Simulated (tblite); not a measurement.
# IPEA1-xTB run of CuF (fluorocopper)

Aim: the vertical ionisation energy of CuF (fluorocopper) at IPEA1-xTB, from 2 runs. The job is set up through an ASE script.

Program for the calculation: tblite 0.8.0.

12 further runs of the same task are left out: 12 set aside as unsound or not needed.

**Experimental background.**

NIST CCCBDB quotes, for the gas: dipole moment 5.77 D.

The results are compared with them further down.

## (1) The system as given

CuF: 2 atoms, total charge 0, spin state singlet. SMILES: `[F][Cu]`. The shape is that of a PBE0-D4/def2-TZVP optimisation.

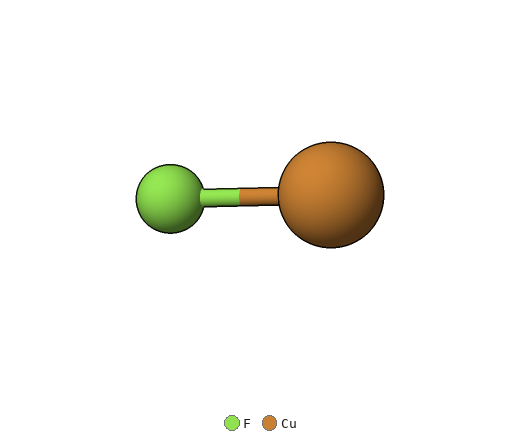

Viewed from a chosen angle; fluorine green, copper orange.

## (2) Energy and gradient at IPEA1-xTB

xtb_job.py

```python
import json
import numpy as np
from ase import Atom, Atoms
from tblite.ase import TBLite
from ase.units import kJ, mol as mol_
from ase.units import Debye

system = Atoms([
    Atom("F", (0.751010, -0.268940, 0.377080)),
    Atom("Cu", (-0.751010, 0.268940, -0.377080)),
])
start = system.get_positions()

system.calc = TBLite(method="IPEA1-xTB", charge=0, accuracy=0.1, spin_polarization=1.0)
print(f"Energy: {system.get_potential_energy() / (kJ / mol_):.6f} kJ/mol")
print(f"Dipole: {np.linalg.norm(system.get_dipole_moment()) / Debye:.4f} D")
for a, q in zip(system, system.get_charges()):
    print(f"{a.symbol}{a.index + 1} {q:+.4f}")
print("Forces (eV/angstrom):")
for a, F in zip(system, system.get_forces()):
    print(f"{a.symbol:<2} {F[0]:11.6f} {F[1]:11.6f} {F[2]:11.6f}")
json.dump(dict(energy=system.get_potential_energy(), forces=system.get_forces().tolist(), dipole=system.get_dipole_moment().tolist(), charges=system.get_charges().tolist(),
               symbols=system.get_chemical_symbols(), start=start.tolist(), final=system.positions.tolist()), open("results.json", "w"))
```

Launch:

```console
$ python xtb_job.py
```

Standard output:

```text
------------------------------------------------------------
  cycle        total energy    energy error   density error
------------------------------------------------------------
      1     -9.795094612542  -9.7961441E+00   6.1167982E-01
      2     -9.866295505441  -7.1200893E-02   3.6136776E-01
      3     -9.861310077272   4.9854282E-03   7.9344232E-02
      4     -9.866672747232  -5.3626700E-03   9.1362379E-02
      5     -9.871626352837  -4.9536056E-03   9.1600456E-03
      6     -9.871657477918  -3.1125081E-05   7.0294774E-03
      7     -9.871698488014  -4.1010096E-05   4.3368652E-05
      8     -9.871698488740  -7.2622086E-10   8.2808386E-06
      9     -9.871698488766  -2.5368152E-11   2.7778442E-06
     10     -9.871698488770  -4.6451731E-12   1.5198001E-08
------------------------------------------------------------

 total:                                   0.001 sec
Energy: -25918.140816 kJ/mol
Dipole: 5.4751 D
F1 -0.4017
Cu2 +0.4017
Forces (eV/angstrom):
F     0.851818   -0.305040    0.427695
Cu   -0.851818    0.305040   -0.427695
```

Run time: 0.14 s. Hardware: 1 thread of Arm Neoverse V2, shared host.

## (3) The doublet cation, same level

calc.py

```python
import json
import numpy as np
from ase import Atom, Atoms
from tblite.ase import TBLite
from ase.units import kJ, mol as mol_
from ase.units import Debye

mol = Atoms([
    Atom("F", (0.751010, -0.268940, 0.377080)),
    Atom("Cu", (-0.751010, 0.268940, -0.377080)),
])
start = mol.get_positions()

mol.calc = TBLite(
    method="IPEA1-xTB",
    charge=1,
    multiplicity=2,
    accuracy=0.1,
    spin_polarization=1.0,
    verbosity=0,
)
print(f"Energy: {mol.get_potential_energy() / (kJ / mol_):.6f} kJ/mol")
print(f"Dipole: {np.linalg.norm(mol.get_dipole_moment()) / Debye:.4f} D")
for a, q in zip(mol, mol.get_charges()):
    print(f"{a.symbol}{a.index + 1} {q:+.4f}")
print("Forces (eV/angstrom):")
for a, F in zip(mol, mol.get_forces()):
    print(f"{a.symbol:<2} {F[0]:11.6f} {F[1]:11.6f} {F[2]:11.6f}")
json.dump(dict(energy=mol.get_potential_energy(), forces=mol.get_forces().tolist(), dipole=mol.get_dipole_moment().tolist(), charges=mol.get_charges().tolist(),
               symbols=mol.get_chemical_symbols(), start=start.tolist(), final=mol.positions.tolist()), open("results.json", "w"))
```

Launch:

```console
$ python calc.py
```

Standard output:

```text
Energy: -24458.690181 kJ/mol
Dipole: 7.3143 D
F1 -0.0832
Cu2 +1.0832
Forces (eV/angstrom):
F    -1.522157    0.545091   -0.764271
Cu    1.522157   -0.545091    0.764271
```

It took 0.14 s on 1 thread of Arm Neoverse V2, shared host.

## (4) Results

At IPEA1-xTB:

| quantity | value |
| --- | --- |
| singlet CuF: total energy | -9.87170 Eh |
| singlet CuF: dipole moment | 5.48 D |
| singlet CuF: largest force on an atom | 1.001 eV/Å |
| doublet cation: total energy | -9.31582 Eh |
| doublet cation: largest force on an atom | 1.788 eV/Å |
| vertical ionisation energy (to the doublet cation) | 15.126 eV |

Removing an electron at fixed nuclei costs 15.13 eV (349 kcal/mol). The largest force (singlet CuF) is 1.00 eV/Å: the shape isn't a stationary point for this species at this level. xTB total energies overstate such differences by several eV unless an empirical shift is taken off; none is applied here. The measured dipole moment is 5.77 D (NIST CCCBDB); the computed value is 0.29 D (5 %) too low.
